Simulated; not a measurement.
# Preparing In2Si2O7 (C2/m) as a host crystal, part 2 of 2

Aim: the runs on the perfect crystal In2Si2O7 (C2/m) that a defect calculation needs first.

Plane-wave PAW DFT, PBEsol; relaxation of the defect-free supercell in its symmetry (the session's first sound run).

So far: Starting point; Defect free supercell relaxed in its symmetry.

## 3. Defect free supercell relaxed from displaced atoms

This step: plane-wave PAW DFT, PBEsol; relaxation of the defect-free supercell from random displacements, a test of the host's stability.

File pristine.rattled/input.yaml:

```yaml
crystal:
  lattice:
    - [-1.0404727708, 8.6492347704, 4.608446634]
    - [5.5926357278, 0.0, 4.6144771005]
    - [6.6331084986, 8.6492347704, 0.0060304665]
  atoms:
    - { symbol: In, position: [0.3462063595, 0.6537936405, 0.3462063595] }
    - { symbol: In, position: [0.3462063595, 0.6537936405, 0.8462063595] }
    - { symbol: In, position: [0.8462063595, 0.1537936405, 0.3462063595] }
    - { symbol: In, position: [0.8462063595, 0.1537936405, 0.8462063595] }
    - { symbol: In, position: [0.1537936405, 0.8462063595, 0.1537936405] }
    - { symbol: In, position: [0.1537936405, 0.8462063595, 0.6537936405] }
    - { symbol: In, position: [0.6537936405, 0.3462063595, 0.1537936405] }
    - { symbol: In, position: [0.6537936405, 0.3462063595, 0.6537936405] }
    - { symbol: Si, position: [0.0940406808, 0.3157150207, 0.4059593192] }
    - { symbol: Si, position: [0.0940406808, 0.3157150207, 0.9059593192] }
    - { symbol: Si, position: [0.5940406808, 0.8157150207, 0.4059593192] }
    - { symbol: Si, position: [0.5940406808, 0.8157150207, 0.9059593192] }
    - { symbol: Si, position: [0.4059593192, 0.1842849793, 0.0940406808] }
    - { symbol: Si, position: [0.4059593192, 0.1842849793, 0.5940406808] }
    - { symbol: Si, position: [0.9059593192, 0.6842849793, 0.0940406808] }
    - { symbol: Si, position: [0.9059593192, 0.6842849793, 0.5940406808] }
    - { symbol: O, position: [0.4301460336, 0.3512467389, 0.4130683064] }
    - { symbol: O, position: [0.4301460336, 0.3512467389, 0.9130683064] }
    - { symbol: O, position: [0.9301460336, 0.8512467389, 0.4130683064] }
    - { symbol: O, position: [0.9301460336, 0.8512467389, 0.9130683064] }
    - { symbol: O, position: [0.4130683064, 0.805538921, 0.4301460336] }
    - { symbol: O, position: [0.4130683064, 0.805538921, 0.9301460336] }
    - { symbol: O, position: [0.9130683064, 0.305538921, 0.4301460336] }
    - { symbol: O, position: [0.9130683064, 0.305538921, 0.9301460336] }
    - { symbol: O, position: [0.0698539664, 0.1487532611, 0.0869316936] }
    - { symbol: O, position: [0.0698539664, 0.1487532611, 0.5869316936] }
    - { symbol: O, position: [0.5698539664, 0.6487532611, 0.0869316936] }
    - { symbol: O, position: [0.5698539664, 0.6487532611, 0.5869316936] }
    - { symbol: O, position: [0.0869316936, 0.694461079, 0.0698539664] }
    - { symbol: O, position: [0.0869316936, 0.694461079, 0.5698539664] }
    - { symbol: O, position: [0.5869316936, 0.194461079, 0.0698539664] }
    - { symbol: O, position: [0.5869316936, 0.194461079, 0.5698539664] }
    - { symbol: O, position: [0.25, 0.25, 0.25] }
    - { symbol: O, position: [0.25, 0.25, 0.75] }
    - { symbol: O, position: [0.75, 0.75, 0.25] }
    - { symbol: O, position: [0.75, 0.75, 0.75] }
    - { symbol: O, position: [0.3373103511, 0.9451812357, 0.1626896489] }
    - { symbol: O, position: [0.3373103511, 0.9451812357, 0.6626896489] }
    - { symbol: O, position: [0.8373103511, 0.4451812357, 0.1626896489] }
    - { symbol: O, position: [0.8373103511, 0.4451812357, 0.6626896489] }
    - { symbol: O, position: [0.1626896489, 0.5548187643, 0.3373103511] }
    - { symbol: O, position: [0.1626896489, 0.5548187643, 0.8373103511] }
    - { symbol: O, position: [0.6626896489, 0.0548187643, 0.3373103511] }
    - { symbol: O, position: [0.6626896489, 0.0548187643, 0.8373103511] }
basis:
  ecutwfc: 420
  xc_grid: 2
hamiltonian:
  xc: pbesol
kpoints:
  mp_grid: { grid: [1, 1, 1] }
scf:
  occupations: { method: fermi_dirac, width: 0.01 }
  max_iter: 100
  lower_state_search: "off"
output:
  forces: true
relax:
  f_tol: 0.015
  max_steps: 120
  random_displacement: { amplitude: 0.06, seed: 4392 }
checkpoint:
  write: "../pristine.rattled.run"
  compress: false
  write_wavefunctions: false
  write_every: 100000
```

Launch:

```sh
$ dft run input.yaml --threads 4 --pin off --max-ram 9420MiB --backend cpu --events-out ev --progress --plain --runs-dir out
```

Numbers of over 12 decimals in the logs are rounded to 6 here.

Output:

```text
[...]
Crystal: 44 atoms, lattice volume = 528.894 Å³
Basis set: ecut = 420 eV, 10349 PW (Γ), exchange–correlation on 144×100×150 points (8 copies of the dense FFT grid, shifted against one another)
Bands: 196, of which v1, the nominal top of the filled ones, is band 152 counted from 1 (151 counted from 0)
Symmetry: 1 space group operations
k-points: 1
[...]
SCF iter   1: F=—  HF=-64906.781260 eV  |F-HF|=—  |Δ(HF+E_count)|=         —  Δρ=1.40e-2  dr2=7.82e-1  ethr=1.77e-3  ⟨swp⟩=6.0  Hψ=853  notcnv=0  defer=12
[...]
SCF iter   6: F=-64906.548918 eV  HF=-64906.548915 eV  |F-HF|=3.27e-6  |Δ(HF+E_count)|=   7.39e-6  Δρ=3.51e-5  dr2=5.27e-6  ethr=1.85e-9  ⟨swp⟩=3.0  Hψ=660  notcnv=0
SCF 1 converged in 6 iterations: F = -64906.548918 eV  dr2 = 5.27e-6
[...]
relax step   1: F+E_penalty+E_count = -64906.54891826 eV  Δ(F+E_penalty+E_count) = +0.000e0 eV  max|allowed force component| = 4.009e0 eV/Å  Δτ_max = 0.0000 Å  (6 SCF iters, dr2 threshold 5.63e-6 eV, accepted)
[...]
relax step   2: F+E_penalty+E_count = -64908.05959962 eV  Δ(F+E_penalty+E_count) = -1.511e0 eV  max|allowed force component| = 2.369e0 eV/Å  Δτ_max = 0.0846 Å  (7 SCF iters, dr2 threshold 1.00e-4 eV, accepted)
relax step   3: F+E_penalty+E_count = -64908.72223462 eV  Δ(F+E_penalty+E_count) = -6.626e-1 eV  max|allowed force component| = 9.698e-2 eV/Å  Δτ_max = 0.0619 Å  (6 SCF iters, dr2 threshold 1.00e-4 eV, accepted)
relax step   4: F+E_penalty+E_count = -64908.72920203 eV  Δ(F+E_penalty+E_count) = -6.967e-3 eV  max|allowed force component| = 7.261e-3 eV/Å  Δτ_max = 0.0300 Å  (7 SCF iters, dr2 threshold 5.88e-7 eV, accepted)
iter 1 solved again at ethr=2.14e-11 eV; its pass at ethr=3.10e-3 eV (dr2=6.50e-8 eV) is discarded
[...]
SCF iter   2: F=-64908.729202 eV  HF=-64908.729202 eV  |F-HF|=2.79e-8  |Δ(HF+E_count)|=   6.96e-5  Δρ=1.99e-6  dr2=2.61e-8  ethr=2.14e-11  ⟨swp⟩=4.0  Hψ=570  notcnv=0
SCF 5 converged in 2 iterations: F = -64908.729202 eV  dr2 = 2.61e-8
relax step   5: F+E_penalty+E_count = -64908.72920204 eV  Δ(F+E_penalty+E_count) = -1.217e-8 eV  max|allowed force component| = 7.246e-3 eV/Å  Δτ_max = 0.0000 Å  (2 SCF iters, accepted)
SCF converged after 2 iterations
Free energy (F): -64908.729202 eV
[...]
Internal energy: -64908.729202 eV  (E = F + TS)
E sigma→0 (E₀):  -64908.729202 eV
Fermi energy:    7.703571 eV
[...]
--- Forces (eV/Å), atoms counted from 1 ---
  atom   1  In     0.00009587     0.00072037     0.00111820
  atom   2  In     0.00150654     0.00089561     0.00182026
  atom   3  In    -0.00194210     0.00092682     0.00086298
  atom   4  In     0.00075661     0.00148037    -0.00063933
  atom   5  In    -0.00046688    -0.00111446     0.00004268
  atom   6  In    -0.00070082    -0.00182136    -0.00144709
  atom   7  In     0.00176636    -0.00045503     0.00077852
  atom   8  In     0.00030240    -0.00052385     0.00051103
  atom   9  Si    -0.00273453     0.00029440     0.00118739
  atom  10  Si     0.00012849    -0.00118503    -0.00724630
  atom  11  Si    -0.00158817    -0.00191115    -0.00249383
  atom  12  Si    -0.00252471     0.00630677    -0.00478941
  atom  13  Si     0.00332819     0.00072812     0.00136152
  atom  14  Si     0.00296312     0.00073251     0.00402449
  atom  15  Si    -0.00154906     0.00155416     0.00585756
  atom  16  Si     0.00401010    -0.00299889     0.00524504
  atom  17  O     -0.00018278    -0.00054774    -0.00092594
  atom  18  O     -0.00346057    -0.00090670     0.00023689
  atom  19  O     -0.00263183     0.00011284    -0.00245919
  atom  20  O     -0.00300496    -0.00179524    -0.00030224
  atom  21  O      0.00325953    -0.00029861     0.00182613
  atom  22  O      0.00136585    -0.00121465     0.00165231
  atom  23  O      0.00055924    -0.00030337     0.00223543
  atom  24  O      0.00058146    -0.00065966    -0.00058369
  atom  25  O      0.00079257     0.00106636     0.00144997
  atom  26  O      0.00270814     0.00145156    -0.00083801
  atom  27  O      0.00263220    -0.00022244     0.00250240
  atom  28  O      0.00028500     0.00085976    -0.00059659
  atom  29  O     -0.00076103    -0.00266359    -0.00121851
  atom  30  O     -0.00310596     0.00067535    -0.00148539
  atom  31  O     -0.00032207     0.00118299    -0.00116260
  atom  32  O     -0.00177347     0.00259532    -0.00137675
  atom  33  O     -0.00093038     0.00063549     0.00042037
  atom  34  O     -0.00134572     0.00041278     0.00123540
  atom  35  O      0.00102983    -0.00385037    -0.00251259
  atom  36  O     -0.00043888    -0.00200738    -0.00116012
  atom  37  O     -0.00567933     0.00129163     0.00076786
  atom  38  O      0.00036990     0.00100814    -0.00005261
  atom  39  O     -0.00116534     0.00034678    -0.00324932
  atom  40  O     -0.00273697    -0.00030149    -0.00142355
  atom  41  O      0.00373043    -0.00012081    -0.00089208
  atom  42  O      0.00147000     0.00223324     0.00059987
  atom  43  O      0.00341830    -0.00025789    -0.00093347
  atom  44  O      0.00198584    -0.00234901     0.00205097
  max |Σ_I F_I| component: 2.68e-6 eV/Å
--- Relaxed structure (5 steps of the walk, 5 accepted, 0 SCFs on fresh bases) ---
  F+E_penalty+E_count = -64908.72920204 eV   max|allowed force component| = 7.246e-3 eV/Å
  atoms:
    - { symbol: In, position: [0.346064, 0.652690, 0.346417] }
    - { symbol: In, position: [0.346045, 0.652692, 0.846461] }
    - { symbol: In, position: [0.846023, 0.152790, 0.346437] }
    - { symbol: In, position: [0.846077, 0.152773, 0.846414] }
    - { symbol: In, position: [0.153824, 0.844955, 0.154240] }
    - { symbol: In, position: [0.153908, 0.844967, 0.654189] }
    - { symbol: In, position: [0.653883, 0.344964, 0.154164] }
    - { symbol: In, position: [0.653809, 0.344955, 0.654269] }
    - { symbol: Si, position: [0.093768, 0.314193, 0.406488] }
    - { symbol: Si, position: [0.093832, 0.314253, 0.906397] }
    - { symbol: Si, position: [0.593907, 0.814188, 0.406497] }
    - { symbol: Si, position: [0.593843, 0.814266, 0.906421] }
    - { symbol: Si, position: [0.406035, 0.183440, 0.094233] }
    - { symbol: Si, position: [0.406054, 0.183459, 0.594158] }
    - { symbol: Si, position: [0.906144, 0.683453, 0.094249] }
    - { symbol: Si, position: [0.906139, 0.683501, 0.594188] }
    - { symbol: O, position: [0.430198, 0.350682, 0.413452] }
    - { symbol: O, position: [0.430128, 0.350693, 0.913563] }
    - { symbol: O, position: [0.930237, 0.850834, 0.413514] }
    - { symbol: O, position: [0.930246, 0.850829, 0.913596] }
    - { symbol: O, position: [0.413299, 0.803328, 0.430529] }
    - { symbol: O, position: [0.413187, 0.803552, 0.930515] }
    - { symbol: O, position: [0.913037, 0.303454, 0.430690] }
    - { symbol: O, position: [0.913120, 0.303659, 0.930519] }
    - { symbol: O, position: [0.069668, 0.146946, 0.087104] }
    - { symbol: O, position: [0.069700, 0.146922, 0.587148] }
    - { symbol: O, position: [0.569684, 0.646932, 0.087129] }
    - { symbol: O, position: [0.569741, 0.647017, 0.587229] }
    - { symbol: O, position: [0.086896, 0.694003, 0.070086] }
    - { symbol: O, position: [0.086851, 0.694216, 0.570029] }
    - { symbol: O, position: [0.586734, 0.194167, 0.070086] }
    - { symbol: O, position: [0.586709, 0.194323, 0.570043] }
    - { symbol: O, position: [0.249873, 0.248837, 0.250344] }
    - { symbol: O, position: [0.249821, 0.248764, 0.750302] }
    - { symbol: O, position: [0.750264, 0.748719, 0.250506] }
    - { symbol: O, position: [0.750120, 0.748960, 0.750301] }
    - { symbol: O, position: [0.338347, 0.944462, 0.161917] }
    - { symbol: O, position: [0.338544, 0.944441, 0.661722] }
    - { symbol: O, position: [0.838500, 0.444540, 0.161767] }
    - { symbol: O, position: [0.838450, 0.444536, 0.661844] }
    - { symbol: O, position: [0.161427, 0.553182, 0.338834] }
    - { symbol: O, position: [0.161496, 0.553225, 0.838744] }
    - { symbol: O, position: [0.661502, 0.053243, 0.338776] }
    - { symbol: O, position: [0.661393, 0.053229, 0.838915] }
```

Elapsed: 11 s, on 4 threads of Arm Neoverse V1, shared host; peak memory 0.7 GiB.

The steps of the relaxation:

```
step  energy less that of the first step (eV)  largest force component (eV/Å)
   1                                   0.0000                          4.0087
   2                                  -1.5107                          2.3689
   3                                  -2.1733                          0.0970
   4                                  -2.1803                          0.0073
   5                                  -2.1803                          0.0072
```

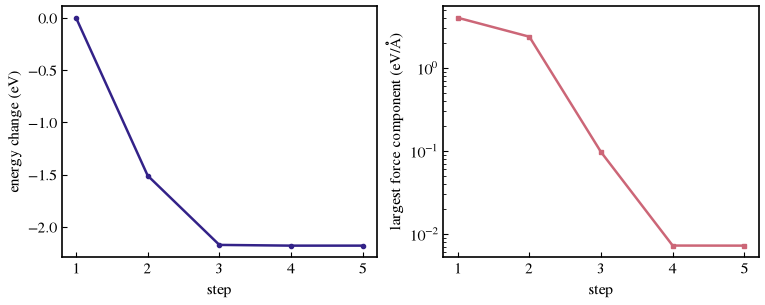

Energy and largest force along the relaxation.

The atoms that moved most (Å, from the sites as typed, ahead of the random displacement, the mean shift of all atoms taken out):

```
atom      dx     dy      dz  length
 O38  -0.008  0.000   0.008   0.011
 O44   0.007  0.000  -0.008   0.011
 O39  -0.007  0.000   0.008   0.010
 O41   0.007  0.000  -0.008   0.010
 O40  -0.006  0.000   0.008   0.010
 O43   0.006  0.000  -0.007   0.010
 O42   0.006  0.000  -0.007   0.010
 O37  -0.006  0.000   0.007   0.009
```

The relaxation ends 50 meV an atom lower than the displaced start, with a largest force component of 0.0072 eV/Å.

## 4. Host on a dense mesh

This step: plane-wave PAW DFT, PBEsol; single point of the defect-free host, a test of the k-point sampling.

System of this step: In2Si2O7 (C2/m). It takes space group C2/m (No. 12, monoclinic). Conventional cell: a = 6.633 Å, b = 8.649 Å, c = 4.724 Å, α = 90.00°, β = 102.67°, γ = 90.00°. Nearest to In lie 6 O at 2.12 to 2.24 Å. Si has 4 O at 1.62 to 1.64 Å nearest. Nearest to O lie 1 Si at 1.64 Å and 2 In at 2.12 to 2.24 Å. O has 2 Si at 1.62 Å nearest. Nearest to O lie 1 Si at 1.63 Å and 2 In at 2.15 Å. Farther neighbours and most contacts between anions are not listed.

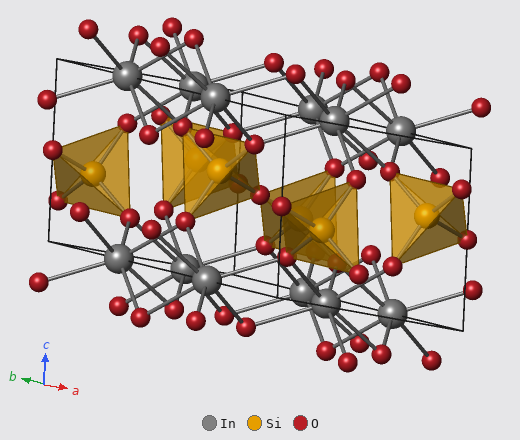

The cell of this step (indium grey, silicon orange, oxygen red). Some periodic images of atoms are drawn too.

File dense/input.yaml:

```yaml
crystal:
  lattice:
    - [3.3165542493, -4.3246173852, 0.0030152332]
    - [3.3165542493, 4.3246173852, 0.0030152332]
    - [-1.0404727708, 0.0, 4.608446634]
  atoms:
    - { symbol: In, position: [0.3075872811, 0.6924127189, 0.0] }
    - { symbol: In, position: [0.6924127189, 0.3075872811, 0.0] }
    - { symbol: Si, position: [0.2216743399, 0.2216743399, 0.4097557015] }
    - { symbol: Si, position: [0.7783256601, 0.7783256601, 0.5902442985] }
    - { symbol: O, position: [0.9211007053, 0.6075293854, 0.7813927726] }
    - { symbol: O, position: [0.3924706146, 0.0788992947, 0.2186072274] }
    - { symbol: O, position: [0.0788992947, 0.3924706146, 0.2186072274] }
    - { symbol: O, position: [0.6075293854, 0.9211007053, 0.7813927726] }
    - { symbol: O, position: [0.0, 0.0, 0.5] }
    - { symbol: O, position: [0.6078708846, 0.6078708846, 0.2824915868] }
    - { symbol: O, position: [0.3921291154, 0.3921291154, 0.7175084132] }
basis:
  ecutwfc: 420
  xc_grid: 2
hamiltonian:
  xc: pbesol
kpoints:
  mp_grid: { grid: [6, 6, 6] }
scf:
  occupations: { method: fermi_dirac, width: 0.01 }
  max_iter: 100
  lower_state_search: "off"
checkpoint:
  write: "../dense.run"
  compress: false
  write_wavefunctions: false
  write_every: 100000
```

Output:

```text
[...]
Crystal: 11 atoms, lattice volume = 132.223 Å³
Basis set: ecut = 420 eV, 2579 PW (Γ), exchange–correlation on 80×80×64 points (8 copies of the dense FFT grid, shifted against one another)
Bands: 49, of which v1, the nominal top of the filled ones, is band 38 counted from 1 (37 counted from 0)
Symmetry: 4 space group operations
[...]
k-points: 68 of 216
[...]
SCF iter   1: F=—  HF=-16227.315300 eV  |F-HF|=—  |Δ(HF+E_count)|=         —  Δρ=1.41e-2  dr2=2.03e-1  ethr=1.77e-3  ⟨swp⟩=6.6  Hψ=15114  notcnv=0  defer=37
[...]
SCF iter   3: F=—  HF=-16227.255511 eV  |F-HF|=—  |Δ(HF+E_count)|=   4.19e-4  Δρ=9.80e-4  dr2=9.69e-4  ethr=4.60e-6  ⟨swp⟩=2.0  Hψ=5505  notcnv=0  defer=206
automatic band count: iteration 3 solves 47 bands in place of 49: the levels show a gap, and the empty bands left out lie too high to hold charge; the band table lists the bands solved (type scf.n_extra_bands for more)
SCF iter   4: F=—  HF=-16227.255586 eV  |F-HF|=—  |Δ(HF+E_count)|=   7.46e-5  Δρ=2.93e-4  dr2=9.67e-5  ethr=1.27e-6  ⟨swp⟩=2.6  Hψ=5537  notcnv=0  defer=206
[...]
SCF iter   8: F=-16227.255506 eV  HF=-16227.255506 eV  |F-HF|=3.71e-8  |Δ(HF+E_count)|=   2.76e-8  Δρ=4.84e-6  dr2=3.09e-8  ethr=1.32e-10  ⟨swp⟩=1.0  Hψ=9040  notcnv=0
SCF 1 converged in 8 iterations: F = -16227.255506 eV  dr2 = 3.09e-8
[...]
SCF converged after 8 iterations
Free energy (F): -16227.255506 eV
[...]
Internal energy: -16227.255506 eV  (E = F + TS)
E sigma→0 (E₀):  -16227.255506 eV
Fermi energy:    7.704405 eV
[...]
```

Elapsed: 5.7 s, on 4 threads; peak memory 0.66 GiB; 22 s of CPU time.

## 5. Defect free supercell at the zone centre

System of this step: In2Si2O7 (C2/m). The cell holds 44 atoms: 8 In, 8 Si and 28 O. Its edges and angles: a = 9.855 Å, b = 7.251 Å, c = 10.900 Å, α = 62.0°, β = 50.8°, γ = 77.5°.

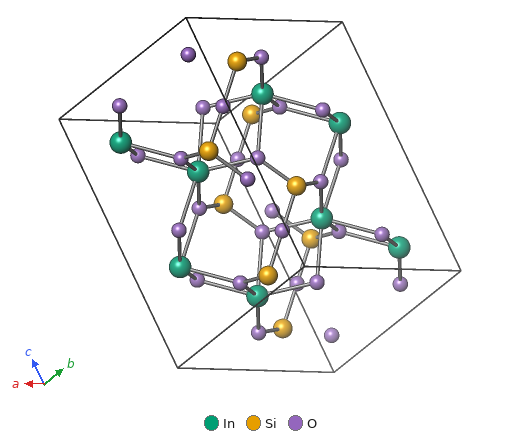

The cell of this step (indium teal, silicon orange, oxygen purple). Bonds to atoms that aren't drawn are left out.

pristine.sampling_gamma/input.yaml, as its differences from pristine.rattled/input.yaml of step 3:

```diff
@@ -61,10 +61,4 @@
   lower_state_search: "off"
-output:
-  forces: true
-relax:
-  f_tol: 0.015
-  max_steps: 120
-  random_displacement: { amplitude: 0.06, seed: 4392 }
 checkpoint:
-  write: "../pristine.rattled.run"
+  write: "../pristine.sampling_gamma.run"
   compress: false
```

Output:

```text
[...]
Crystal: 44 atoms, lattice volume = 528.894 Å³
Basis set: ecut = 420 eV, 10349 PW (Γ), exchange–correlation on 144×100×150 points (8 copies of the dense FFT grid, shifted against one another)
Bands: 196, of which v1, the nominal top of the filled ones, is band 152 counted from 1 (151 counted from 0)
Symmetry: 16 space group operations
[...]
k-points: 1
[...]
SCF iter   1: F=—  HF=-64908.952822 eV  |F-HF|=—  |Δ(HF+E_count)|=         —  Δρ=1.41e-2  dr2=7.89e-1  ethr=1.77e-3  ⟨swp⟩=6.0  Hψ=860  notcnv=0  defer=9
[...]
SCF iter   9: F=-64908.724298 eV  HF=-64908.724298 eV  |F-HF|=3.83e-9  |Δ(HF+E_count)|=   3.43e-8  Δρ=1.45e-6  dr2=1.08e-8  ethr=3.29e-11  ⟨swp⟩=2.0  Hψ=332  notcnv=0
SCF 1 converged in 9 iterations: F = -64908.724298 eV  dr2 = 1.08e-8
[...]
SCF converged after 9 iterations
Free energy (F): -64908.724298 eV
[...]
Internal energy: -64908.724298 eV  (E = F + TS)
E sigma→0 (E₀):  -64908.724298 eV
Fermi energy:    7.698854 eV
[...]
```

Run time: 2.5 s. Hardware: 4 threads; peak memory 0.72 GiB; 9.1 s of CPU time.

## 6. Outcome

```json
{"supercell relaxed in its symmetry less the displaced and relaxed one": "0.000 eV", "energy an atom at the zone centre alone less that on the dense mesh": "0.007 eV"}
```

What this shows: Step 3: The energy fell by 2.180 eV from the randomly displaced start; against the sites as typed, O38 ends farthest off, by 0.01 Å, once the mean shift is taken out. The displaced cell ends within 0.01 eV of the symmetric one relaxed in its symmetry, so no lower structure shows in this supercell. All at zero temperature.

[Logs are printed without paths, hosts, clocks, repeated set-up lines and the standing remarks that a program may print on its own settings, such as how far it seeks lower states.]

[Hosts, paths, dates, database ids (printed as entryN), source tags and the programs' standing remarks are cut or masked in the printed files.]

[Runs of the host that timed out are not shown.]

[For some hosts the program warned that the k-mesh of the response run may be too coarse for force constants and the static dielectric constant; such warnings are not always shown.]
